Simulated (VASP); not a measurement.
# A VASP study of ZrS2 (r2SCAN): structure first, properties next, part 2 of 5

How well does r2SCAN reproduce what experiment finds for ZrS2? The cell is relaxed first, and properties follow on it. The start is a computed cell from the Materials Project.

VASP 6.6.1; r2SCAN; plane waves and PAW (Zr_sv, S).

So far, gap on the k-mesh (eV): step 2 (relaxing cell and atoms (r2SCAN)) 1.45.

## (3) Density, ELF and potential (r2SCAN)

The relaxed cell gets a fresh self-consistent run, on a basis set for its own volume, to fix the density and to check the remaining stress.

INCAR reads:

```
SYSTEM = ZrS2
PREC = Accurate
ENCUT = 400
EDIFF = 1E-06
NELM = 100
ISMEAR = 0
SIGMA = 0.05
LREAL = .FALSE.
ALGO = Normal
METAGGA = R2SCAN
LASPH = .TRUE.
NBANDS = 18
LORBIT = 11
LWAVE = .FALSE.
LCHARG = .TRUE.
ISIF = 2
LELF = .TRUE.
LVHAR = .TRUE.
```

POSCAR reads:

```
ZrS2
1.0
    3.6930938219      0.0000000000      0.0000000000
   -1.8465469109      3.1983130683      0.0000000000
    0.0000000000      0.0000000000      6.0605141059
Zr S
1 2
Direct
    0.0000000000      0.0000000000      0.0000000000
    0.6666666700      0.3333333300      0.7632653342
    0.3333333300      0.6666666700      0.2367346658
```

KPOINTS reads:

```
Automatic mesh
0
Gamma
6 6 3
0 0 0
```

The projector-augmented-wave data sets are Zr_sv and S (PBE family, release 64).

Started as:

```
mpirun -np 2 vasp_std
```

Output:

```text
[banner, memory and clock lines left out]
running    2 mpi-ranks, on    1 nodes
 distrk:  each k-point on    2 cores,    1 groups
 distr:  one band on    1 cores,    2 groups

 POSCAR found type information on POSCAR ZrS
 POSCAR found :  2 types and       3 ions
 [... a notice as in an earlier step ...]

 LDA part: xc-table for (None), standard interpolation
 POSCAR, INCAR and KPOINTS ok, starting setup
 FFT: planning ... GRIDC
 FFT: planning ... GRID_SOFT
 FFT: planning ... GRID
 WAVECAR not read
 entering main loop
       N       E                     dE             d eps       ncg     rms          rms(c)
DAV:   1     0.117987782299E+03    0.11799E+03   -0.10658E+04   612   0.103E+03
DAV:   2    -0.455405397354E+02   -0.16353E+03   -0.16054E+03   826   0.266E+02
DAV:   3    -0.541936680491E+02   -0.86531E+01   -0.86121E+01  1006   0.561E+01
DAV:   4    -0.543629783814E+02   -0.16931E+00   -0.16879E+00   882   0.738E+00
DAV:   5    -0.543682116689E+02   -0.52333E-02   -0.52296E-02   968   0.989E-01    0.173E+01
DAV:   6    -0.441333122220E+02    0.10235E+02   -0.71299E+00   836   0.193E+01    0.803E+00
DAV:   7    -0.441157082513E+02    0.17604E-01   -0.78322E-01   794   0.588E+00    0.392E+00
DAV:   8    -0.441530287949E+02   -0.37321E-01   -0.14335E-01   832   0.219E+00    0.852E-01
DAV:   9    -0.441551019700E+02   -0.20732E-02   -0.21923E-02   784   0.946E-01    0.519E-01
DAV:  10    -0.441557971021E+02   -0.69513E-03   -0.19596E-03   900   0.306E-01    0.266E-01
DAV:  11    -0.441559038276E+02   -0.10673E-03   -0.63979E-04   728   0.178E-01    0.787E-02
DAV:  12    -0.441559430587E+02   -0.39231E-04   -0.77749E-05   684   0.652E-02    0.274E-02
DAV:  13    -0.441559461325E+02   -0.30738E-05   -0.81137E-06   814   0.202E-02    0.102E-02
DAV:  14    -0.441559463057E+02   -0.17317E-06   -0.10588E-06   532   0.822E-03
   1 F= -.44155946E+02 E0= -.44155946E+02  d E =-.420635E-19
```

Run time: 39 s. Hardware: 2 MPI ranks of AMD EPYC 7R43, shared host; peak memory 0.22 GiB.

OUTCAR, selected parts (step 3):

```text
  LATTYP: Found a hexagonal cell.
 ALAT       =     3.6930938219
 C/A-ratio  =     1.6410398431

The static configuration has the point symmetry D_3d.

 Found     17 irreducible k-points:

   ENCUT  =  400.0 eV  29.40 Ry    5.42 a.u.   6.02  6.02  9.88*2*pi/ulx,y,z

   NELECT =      24.0000    total number of electrons

 E-fermi :   4.1164

 k-point     1 :       0.0000    0.0000    0.0000
  band No.  band energies     occupation
    ...
      8       0.9636      2.00000
      9       0.9636      2.00000
     10       3.7436      2.00000
     11       3.7436      2.00000
     12       3.7896      2.00000
     13       5.7585      0.00000
     14       5.7585      0.00000
     15       6.6648      0.00000
     16       9.2189      0.00000
     17       9.2189      0.00000
    ...

 k-point     2 :       0.1667   -0.0000    0.0000
  band No.  band energies     occupation
    ...
      8       0.7535      2.00000
      9       1.1193      2.00000
     10       2.3518      2.00000
     11       3.1754      2.00000
     12       3.8075      2.00000
     13       5.8268      0.00000
     14       6.4700      0.00000
     15       6.9433      0.00000
     16       8.8099      0.00000
     17       9.1504      0.00000
    ...

  Total       -0.0229520     -0.0229520      0.0203399     -0.0000000     -0.0000000     -0.0000000
  in kB       -0.5137011     -0.5137011      0.4552370     -0.0000000     -0.0000000     -0.0000000
  external PRESSURE =      -0.1907217 kB  Pullay stress =       0.0000000 kB

  energy-cutoff  :      400.00
  volume of cell :       71.58
      direct lattice vectors                 reciprocal lattice vectors
     3.693093822  0.000000000  0.000000000     0.270775682  0.156332413  0.000000000
    -1.846546911  3.198313068  0.000000000     0.000000000  0.312664826  0.000000000
     0.000000000  0.000000000  6.060514106     0.000000000  0.000000000  0.165002504

 POSITION                                       TOTAL-FORCE (eV/Angst)
 -----------------------------------------------------------------------------------
      0.00000      0.00000      0.00000         0.000000      0.000000      0.000000
      1.84655      1.06610      4.62578        -0.000000     -0.000000     -0.002108
     -0.00000      2.13221      1.43473         0.000000      0.000000      0.002108
 -----------------------------------------------------------------------------------
    total drift:                                0.000000      0.000000     -0.000000

  FREE ENERGIE OF THE ION-ELECTRON SYSTEM (eV)
  ---------------------------------------------------
  free  energy   TOTEN  =       -44.1559463057 eV

  energy  without entropy=      -44.1559463057  energy(sigma->0) =      -44.15594631

 total charge
# of ion       s       p       d       tot
------------------------------------------
    1        2.164   6.024   1.366   9.554
    2        1.333   2.446   0.000   3.778
    3        1.333   2.446   0.000   3.778
--------------------------------------------------
tot          4.830  10.915   1.366  17.111

[... 3 parts as in an earlier step ...]

[... 7 further parts left out ...]
```

This step gave:

```yaml
electronic_steps: 14
fermi_energy: 4.116 eV
pressure: -0.01907 GPa
```

Valence electrons inside each PAW sphere by angular momentum. Sphere charges, by row:

```csv
atom,s (e),p (e),d (e),tot (e)
Zr1,2.164,6.024,1.366,9.554
S2,1.333,2.446,0,3.778
S3,1.333,2.446,0,3.778
```

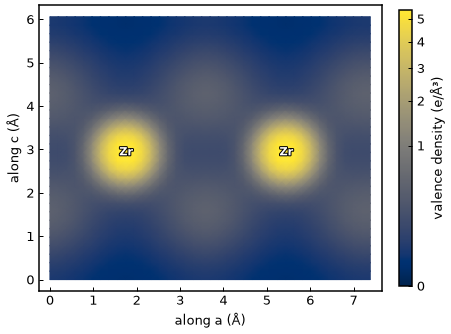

Valence density in the ac plane at fractional y = 0.000, with atoms of Zr within 0.2 Å of it. It is the smooth field of the valence electrons, not physical close to the nuclei. The map starts off the cell's origin, so that atoms lie inside it. The colour scale is stretched toward low values.

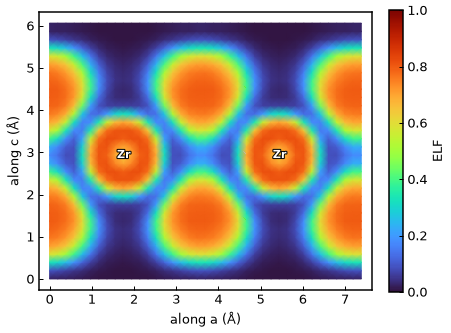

ELF in the ac plane at fractional y = 0.000, with atoms of Zr within 0.2 Å of it. It is the smooth field of the valence electrons, not physical close to the nuclei. The map starts off the cell's origin, so that atoms lie inside it.

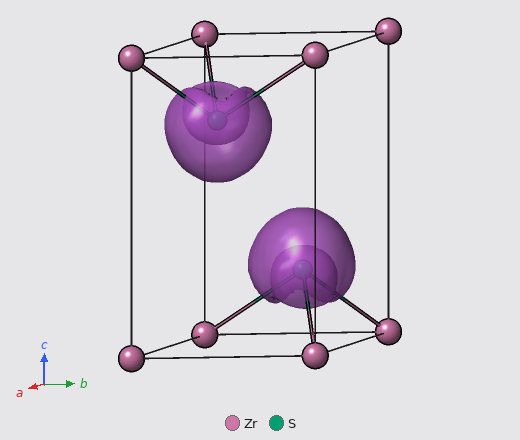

Surface of ELF = 0.83. Bonds to atoms that aren't drawn are left out.

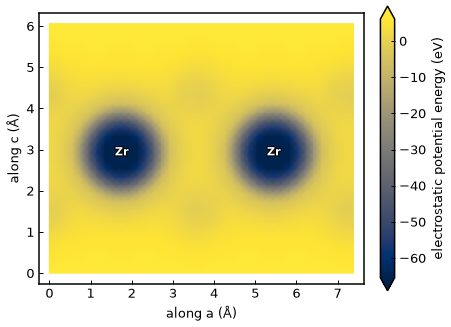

Electrostatic potential energy in the ac plane at fractional y = 0.000, with atoms of Zr within 0.2 Å of it. With pseudopotentials it is smooth inside the atoms' cores, unlike the true potential. The map starts off the cell's origin, so that atoms lie inside it.

In this run the pressure is -0.02 GPa, small enough to go on.

## (4) Bands along the symmetry lines (r2SCAN)

Levels along the symmetry lines show where the bands peak and cross; KPOINTS_OPT computes them in the converged potential.

INCAR reads:

```
SYSTEM = ZrS2
PREC = Accurate
ENCUT = 400
EDIFF = 1E-06
NELM = 100
ISMEAR = 0
SIGMA = 0.05
LREAL = .FALSE.
ALGO = Normal
METAGGA = R2SCAN
LASPH = .TRUE.
NBANDS = 25
LORBIT = 11
LWAVE = .FALSE.
LCHARG = .FALSE.
KPAR = 2
```

POSCAR is that of step 3.

KPOINTS is that of step 3.

KPOINTS_OPT reads:

```
Line mode
16
Line-mode
Reciprocal
  0.00000000   0.00000000   0.00000000 GAMMA
  0.50000000   0.00000000   0.00000000 M

  0.50000000   0.00000000   0.00000000 M
  0.33333333   0.33333333   0.00000000 K

  0.33333333   0.33333333   0.00000000 K
  0.00000000   0.00000000   0.00000000 GAMMA

  0.00000000   0.00000000   0.00000000 GAMMA
  0.00000000   0.00000000   0.50000000 A

  0.00000000   0.00000000   0.50000000 A
  0.50000000   0.00000000   0.50000000 L

  0.50000000   0.00000000   0.50000000 L
  0.33333333   0.33333333   0.50000000 H

  0.33333333   0.33333333   0.50000000 H
  0.00000000   0.00000000   0.50000000 A

  0.50000000   0.00000000   0.50000000 L
  0.50000000   0.00000000   0.00000000 M

  0.33333333   0.33333333   0.00000000 K
  0.33333333   0.33333333   0.50000000 H
```

Started as:

```
mpirun -np 2 vasp_std
```

Output:

```text
[banner, memory and clock lines left out]
running    2 mpi-ranks, on    1 nodes
 distrk:  each k-point on    1 cores,    2 groups
 distr:  one band on    1 cores,    1 groups

 POSCAR found type information on POSCAR ZrS
 POSCAR found :  2 types and       3 ions
 [... a notice as in an earlier step ...]

 LDA part: xc-table for (None), standard interpolation
 POSCAR, INCAR and KPOINTS ok, starting setup
 FFT: planning ... GRIDC
 FFT: planning ... GRID_SOFT
 FFT: planning ... GRID
 WAVECAR not read
 entering main loop
       N       E                     dE             d eps       ncg     rms          rms(c)
DAV:   1     0.103470982100E+03    0.10347E+03   -0.10028E+04   850   0.739E+02
DAV:   2    -0.461476566771E+02   -0.14962E+03   -0.14436E+03  1079   0.210E+02
DAV:   3    -0.542129544553E+02   -0.80653E+01   -0.79568E+01  1396   0.423E+01
DAV:   4    -0.543659523353E+02   -0.15300E+00   -0.15271E+00  1091   0.521E+00
DAV:   5    -0.543682267992E+02   -0.22745E-02   -0.22742E-02  1169   0.594E-01    0.173E+01
DAV:   6    -0.441349327226E+02    0.10233E+02   -0.58856E+00  1065   0.139E+01    0.775E+00
DAV:   7    -0.441192971251E+02    0.15636E-01   -0.72256E-01  1090   0.436E+00    0.410E+00
DAV:   8    -0.441544050871E+02   -0.35108E-01   -0.13857E-01   966   0.181E+00    0.106E+00
DAV:   9    -0.441554503952E+02   -0.10453E-02   -0.28195E-02  1040   0.855E-01    0.412E-01
DAV:  10    -0.441557329350E+02   -0.28254E-03   -0.15464E-03  1057   0.246E-01    0.261E-01
DAV:  11    -0.441559421757E+02   -0.20924E-03   -0.71538E-04  1062   0.153E-01    0.948E-02
DAV:  12    -0.441559328970E+02    0.92786E-05   -0.62125E-05  1016   0.417E-02    0.323E-02
DAV:  13    -0.441559462756E+02   -0.13379E-04   -0.18791E-05   935   0.268E-02    0.397E-02
DAV:  14    -0.441559466887E+02   -0.41315E-06   -0.13688E-06   956   0.781E-03
   1 F= -.44155947E+02 E0= -.44155947E+02  d E =-.107419E-24
 Start KPOINTS_OPT (optional k-point list driver)
k-point batch [1-17\144]
       N       E                     dE             ncg
DAV:   1    -0.146150483333E+04   -0.76240E+04      850
DAV:   2    -0.412472428053E+04   -0.26632E+04     1047
DAV:   3    -0.426481888990E+04   -0.14009E+03     1378
DAV:   4    -0.426708155378E+04   -0.22627E+01     1156
DAV:   5    -0.426711236201E+04   -0.30808E-01     1227
DAV:   6    -0.426711289289E+04   -0.53088E-03     1188
DAV:   7    -0.426711290101E+04   -0.81204E-05     1196
DAV:   8    -0.426711290106E+04   -0.53527E-07      756
[...]
k-point batch [137-144\144]
       N       E                     dE             ncg
DAV:   1     0.628521168168E+04   -0.70909E+04      400
DAV:   2     0.506729907112E+04   -0.12179E+04      485
DAV:   3     0.500953056609E+04   -0.57769E+02      654
DAV:   4     0.500746614168E+04   -0.20644E+01      536
DAV:   5     0.500744685731E+04   -0.19284E-01      499
DAV:   6     0.500744639871E+04   -0.45860E-03      535
DAV:   7     0.500744639114E+04   -0.75643E-05      520
DAV:   8     0.500744639100E+04   -0.14350E-06      358
```

Wall time 3.5 min (2 MPI ranks); peak memory 0.29 GiB; 7 min of CPU time.

From OUTCAR (step 4):

```text
The static configuration has the point symmetry D_3d.

 Found     17 irreducible k-points:

   k-points           NKPTS =     17   k-points in BZ     NKDIM =     17   number of bands    NBANDS=     25

   NELECT =      24.0000    total number of electrons

 E-fermi :   4.1647

 k-point     1 :       0.0000    0.0000    0.0000
  band No.  band energies     occupation
    ...
      8       0.9636      2.00000
      9       0.9636      2.00000
     10       3.7436      2.00000
     11       3.7436      2.00000
     12       3.7896      2.00000
     13       5.7586      0.00000
     14       5.7586      0.00000
     15       6.6649      0.00000
     16       9.2190      0.00000
     17       9.2190      0.00000
    ...

 k-point     2 :       0.1667   -0.0000    0.0000
  band No.  band energies     occupation
    ...
      8       0.7535      2.00000
      9       1.1193      2.00000
     10       2.3518      2.00000
     11       3.1754      2.00000
     12       3.8075      2.00000
     13       5.8269      0.00000
     14       6.4701      0.00000
     15       6.9433      0.00000
     16       8.8100      0.00000
     17       9.1505      0.00000
    ...

  Total       -0.0248954     -0.0248954      0.0189901     -0.0000000      0.0000000     -0.0000000
  in kB       -0.5571982     -0.5571982      0.4250278     -0.0000000      0.0000000     -0.0000000
  external PRESSURE =      -0.2297895 kB  Pullay stress =       0.0000000 kB

 POSITION                                       TOTAL-FORCE (eV/Angst)
 -----------------------------------------------------------------------------------
      0.00000      0.00000      0.00000        -0.000000      0.000000      0.000000
      1.84655      1.06610      4.62578         0.000000     -0.000000     -0.001745
     -0.00000      2.13221      1.43473         0.000000      0.000000      0.001745
 -----------------------------------------------------------------------------------
    total drift:                                0.000000      0.000000     -0.000000

  FREE ENERGIE OF THE ION-ELECTRON SYSTEM (eV)
  ---------------------------------------------------
  free  energy   TOTEN  =       -44.1559466887 eV

  energy  without entropy=      -44.1559466887  energy(sigma->0) =      -44.15594669

[... 8 parts as in an earlier step ...]

[... 5 further parts left out ...]
```

Numbers from this step:

| Property | Result |
| --- | --- |
| bands | 25 |
| Fermi energy | 4.165 eV |
| pressure | -0.02298 GPa |
| least gap on mesh and path | 1.353 eV |
| least direct gap on mesh and path | 1.969 eV |
| valence top at k | 0.06667, 0.06667, 0 |
| conduction bottom at k | 0.5, 0, 0.5 |

The electronic bands at the labelled points (eV, zero at the valence-band top; v1 is the highest filled band, c1 the lowest empty one):

| point | v4 | v3 | v2 | v1 | c1 | c2 | c3 | c4 |
| --- | --- | --- | --- | --- | --- | --- | --- | --- |
| Γ | -2.89 | -0.11 | -0.11 | -0.06 | 1.91 | 1.91 | 2.82 | 5.37 |
| M | -2.55 | -2.37 | -1.68 | -1.22 | 1.51 | 3.62 | 3.90 | 6.04 |
| K | -3.34 | -2.01 | -2.01 | -1.47 | 2.55 | 3.55 | 3.55 | 5.36 |
| Γ | -2.89 | -0.11 | -0.11 | -0.06 | 1.91 | 1.91 | 2.82 | 5.37 |
| A | -2.86 | -1.58 | -0.20 | -0.20 | 1.88 | 1.88 | 3.16 | 5.65 |
| L | -2.66 | -2.24 | -1.03 | -0.83 | 1.35 | 3.60 | 3.90 | 5.66 |
| H | -3.09 | -1.89 | -1.80 | -1.80 | 2.65 | 3.32 | 3.32 | 5.85 |
| A | -2.86 | -1.58 | -0.20 | -0.20 | 1.88 | 1.88 | 3.16 | 5.65 |
| jump to L | -2.66 | -2.24 | -1.03 | -0.83 | 1.35 | 3.60 | 3.90 | 5.66 |
| M | -2.55 | -2.37 | -1.68 | -1.22 | 1.51 | 3.62 | 3.90 | 6.04 |
| jump to K | -3.34 | -2.01 | -2.01 | -1.47 | 2.55 | 3.55 | 3.55 | 5.36 |
| H | -3.09 | -1.89 | -1.80 | -1.80 | 2.65 | 3.32 | 3.32 | 5.85 |

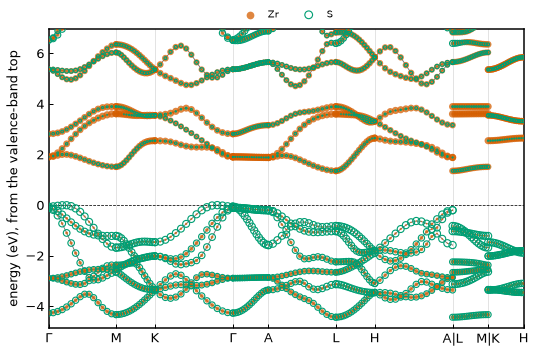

Electronic bands along the path; dots are coloured as in the legend, and their area grows with the weight.

The path lowers the gap by 0.09 eV against the mesh alone, so a band edge lies off the mesh.

The path shows an indirect gap of 1.35 eV (valence top between K and Γ, conduction bottom at L). The least direct gap is 1.97 eV.

## (5) Total and projected DOS (r2SCAN)

Here the states are counted by energy and projected on the atoms. The mesh is finer than in the run before.

INCAR, as its differences from that of step 4:

```diff
@@ -5,3 +5,3 @@
 NELM = 100
-ISMEAR = 0
+ISMEAR = -5
 SIGMA = 0.05
@@ -16 +16,2 @@
 KPAR = 2
+NEDOS = 2001
```

POSCAR is that of step 4.

KPOINTS reads:

```
Automatic mesh
0
Gamma
9 9 5
0 0 0
```

Started as:

```
mpirun -np 2 vasp_std
```

Output:

```text
[... set-up lines as in an earlier step ...]
 entering main loop
       N       E                     dE             d eps       ncg     rms          rms(c)
DAV:   1     0.108616914644E+03    0.10862E+03   -0.10166E+04  2500   0.738E+02
DAV:   2    -0.455349233515E+02   -0.15415E+03   -0.14866E+03  3109   0.211E+02
DAV:   3    -0.541799904729E+02   -0.86451E+01   -0.85206E+01  4008   0.434E+01
DAV:   4    -0.543685491630E+02   -0.18856E+00   -0.18814E+00  3256   0.577E+00
DAV:   5    -0.543710934461E+02   -0.25443E-02   -0.25439E-02  3465   0.655E-01    0.173E+01
DAV:   6    -0.441404812045E+02    0.10231E+02   -0.58846E+00  3134   0.139E+01    0.776E+00
DAV:   7    -0.441258974302E+02    0.14584E-01   -0.72400E-01  3235   0.435E+00    0.410E+00
DAV:   8    -0.441609464387E+02   -0.35049E-01   -0.14048E-01  2969   0.181E+00    0.106E+00
DAV:   9    -0.441617980506E+02   -0.85161E-03   -0.28550E-02  3017   0.861E-01    0.412E-01
DAV:  10    -0.441621051279E+02   -0.30708E-03   -0.15705E-03  3160   0.245E-01    0.261E-01
DAV:  11    -0.441623150812E+02   -0.20995E-03   -0.72546E-04  2967   0.154E-01    0.917E-02
DAV:  12    -0.441623054454E+02    0.96357E-05   -0.66822E-05  3040   0.431E-02    0.290E-02
DAV:  13    -0.441623193627E+02   -0.13917E-04   -0.19231E-05  2730   0.270E-02    0.396E-02
DAV:  14    -0.441623197529E+02   -0.39016E-06   -0.13228E-06  2749   0.762E-03
   1 F= -.44162320E+02 E0= -.44162320E+02  d E =0.000000E+00
```

Wall time 2 min (2 MPI ranks); peak memory 0.32 GiB.

From OUTCAR (step 5):

```text
   k-points           NKPTS =     50   k-points in BZ     NKDIM =     50   number of bands    NBANDS=     25

   NELECT =      24.0000    total number of electrons

 E-fermi :   3.8624

 k-point     1 :       0.0000    0.0000    0.0000
  band No.  band energies     occupation
    ...
      8       0.9629      2.00000
      9       0.9629      2.00000
     10       3.7407      2.00000
     11       3.7407      2.00000
     12       3.7868      2.00000
     13       5.7607      0.00000
     14       5.7607      0.00000
     15       6.6675      0.00000
     16       9.2194      0.00000
     17       9.2194      0.00000
    ...

  Total       -0.0628479     -0.0628479      0.0358507     -0.0000000      0.0000000      0.0000000
  in kB       -1.4066323     -1.4066323      0.8023944     -0.0000000      0.0000000      0.0000000
  external PRESSURE =      -0.6702901 kB  Pullay stress =       0.0000000 kB

 POSITION                                       TOTAL-FORCE (eV/Angst)
 -----------------------------------------------------------------------------------
      0.00000      0.00000      0.00000         0.000000      0.000000      0.000000
      1.84655      1.06610      4.62578        -0.000000      0.000000     -0.007856
     -0.00000      2.13221      1.43473         0.000000     -0.000000      0.007856
 -----------------------------------------------------------------------------------
    total drift:                                0.000000      0.000000     -0.000000

  FREE ENERGIE OF THE ION-ELECTRON SYSTEM (eV)
  ---------------------------------------------------
  free  energy   TOTEN  =       -44.1623197529 eV

  energy  without entropy=      -44.1623197529  energy(sigma->0) =      -44.16231975

[... 6 parts as in an earlier step ...]

[... 10 further parts left out ...]
```

This step gave:

| Quantity | Value |
| --- | --- |
| irreducible k points | 50 |
| Fermi energy | 3.862 eV |
| pressure | -0.06703 GPa |
| valence top at k | 0.1111, 0, 0 |
| conduction bottom at k | 0, 0.4444, 0.4 |
| gap on the k-mesh | 1.391 eV |
| least direct gap on the k-mesh | 1.974 eV |

The density of states has structure finer than the step of the table below, so its rows give means over 2 eV, whole bins alone (the curve runs from -12.0 to 9.01 eV). Peaks (eV: height): total -11.8: 9.33, -3.1: 6.25, -2.6: 8.33, 3.8: 7.15; S p -3.1: 2.19, -2.6: 3.22, -2.1: 2.21, -1.2: 1.84; Zr d -2.6: 1.49, 2.0: 1.85, 3.8: 5.19, 5.3: 2.44; Zr s -3.8: 0.134, 3.8: 0.120, 8.5: 0.214, 8.9: 0.193; Zr p -11.8: 0.202, -2.1: 0.0883, -1.4: 0.0837, 8.5: 0.0835.

States under -12.0 eV and over 9.0 eV are left out. The density of states by energy, zero at the valence-band top; means over each step; values in states/eV/cell:

| energy (eV) | total | S p | Zr d | Zr s | Zr p | S s |
| --- | --- | --- | --- | --- | --- | --- |
| -6 | 0 | 0 | 0 | 0 | 0 | 0 |
| -4 | 1.92 | 0.655 | 0.213 | 0.0500 | 0.0217 | 0.0224 |
| -2 | 3.31 | 1.38 | 0.404 | 0.0208 | 0.0479 | 0.0271 |
| 0 | 0.779 | 0.406 | 0.0272 | 7.2e-4 | 0.0111 | 0.00357 |
| 2 | 1.36 | 0.124 | 0.757 | 0.00856 | 0.00255 | 0.00535 |
| 4 | 1.86 | 0.155 | 1.20 | 0.0123 | 0.00291 | 0.0105 |
| 6 | 1.83 | 0.243 | 0.941 | 0.00388 | 0.00470 | 0.0520 |
| 8 | 1.60 | 0.117 | 0.0935 | 0.0897 | 0.0387 | 0.0808 |

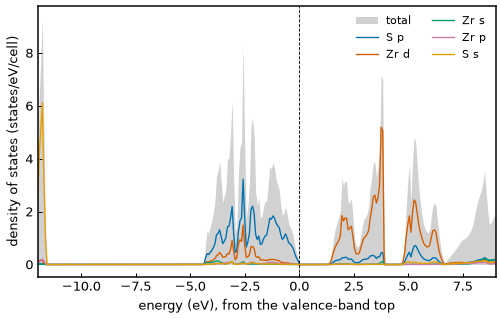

Density of states, plotted against energy.

The gap on this mesh is 1.39 eV. In the top eV of the valence band the largest shares in the PAW spheres are S p 52 %; in the lowest eV of the conduction band, Zr d 55 % and S p 9 %. The rest lies in smaller channels or between the spheres.

[end of part 2 of 5]

[Lines on the potential files, build, host, timing and source positions are cut from VASP's logs without a mark.]

[Logs are printed without paths, hosts, clocks, repeated set-up lines and the standing remarks that a program may print on its own settings, such as how far it seeks lower states.]

[Hosts, paths, dates, database ids (printed as entryN), source tags and the programs' standing remarks are cut or masked in the printed files.]

[A measured line is paired with the nearest computed mode of its activity, which favours agreement.]

[In band tables of VASP the shares of atoms and orbitals are scaled to a sum of 1 inside the atoms' spheres.]
